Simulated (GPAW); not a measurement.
System: TlCoF₃, space group Pm-3m (No. 221).

Starting cell:
```
CELL_PARAMETERS angstrom
4.20032 0.00000 0.00000
0.00000 4.20032 0.00000
0.00000 0.00000 4.20032
ATOMIC_POSITIONS crystal
Tl 0.00000 0.00000 0.00000
Co 0.50000 0.50000 0.50000
F 0.50000 0.50000 0.00000
F 0.50000 0.00000 0.50000
F 0.00000 0.50000 0.50000
```

Computed with GPAW 26.7.0: PAW DFT in plane waves, on a grid or in atomic orbitals, collinear spins; energies at scaled volumes of the given cell, shape and fractions fixed, counted from the fit's minimum, third-order Birch-Murnaghan fit. Level: PBE, collinear spin.

| setting | value |
| --- | --- |
| k mesh | 6×6×6 |
| occupations | Fermi–Dirac |
| smearing width | 0.05 eV |
| potentials | GPAW PAW data sets (gpaw data 1.2.1) |
| wave cutoff | 800 eV |
| program settings | basis pw |

The printed pressures vanish at a volume slightly off the minimum of the energy fit, as a finite basis (Pulay stress) and smearing make them.

Predict the energy and pressure against volume. The volume takes the values 13.93, 14.23, 14.52, 14.82, 15.12, 15.41, 15.71 Å³/atom.

A third-order Birch–Murnaghan fit gives V0 = 14.69 Å³/atom, B0 = 72.9 GPa and B′ = 4.9. The energy is 9.74 meV/atom at volume 13.93 Å³/atom and 14.27 meV/atom at 15.71 Å³/atom; the lowest computed point is at volume 14.82 Å³/atom (0.27 meV/atom), and no other minimum shows. The pressure falls from 2.94 GPa at volume 13.93 Å³/atom to −5.45 GPa at 15.71 Å³/atom, and changes sign near 14.43 Å³/atom.

```
volume (Å³/atom)  energy (meV/atom)  pressure (GPa)
           13.93               9.74            2.94
           14.23               3.45            1.10
           14.52               0.40           -0.55
           14.82               0.27           -2.00
           15.12               2.74           -3.29
           15.41               7.50           -4.43
           15.71              14.27           -5.45
```

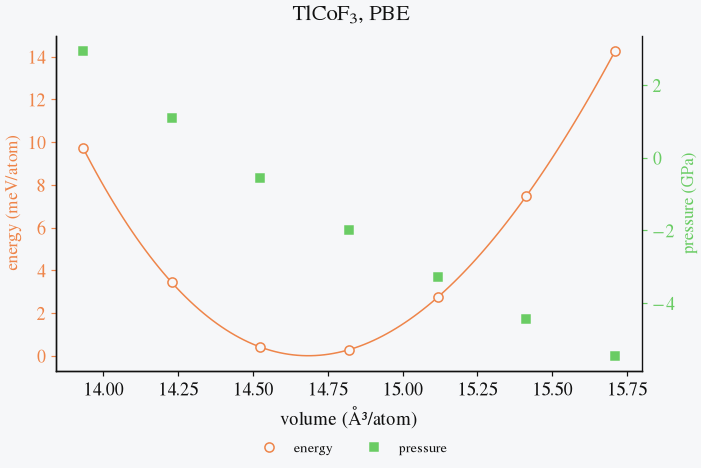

Keep in mind: spin-orbit coupling left out, heavy elements.

Timing: the PBE equation of state behind this (5 atoms in its input) needed 11 min (wall time) on one thread of Arm Neoverse V2. The host was shared, so the time is rough.
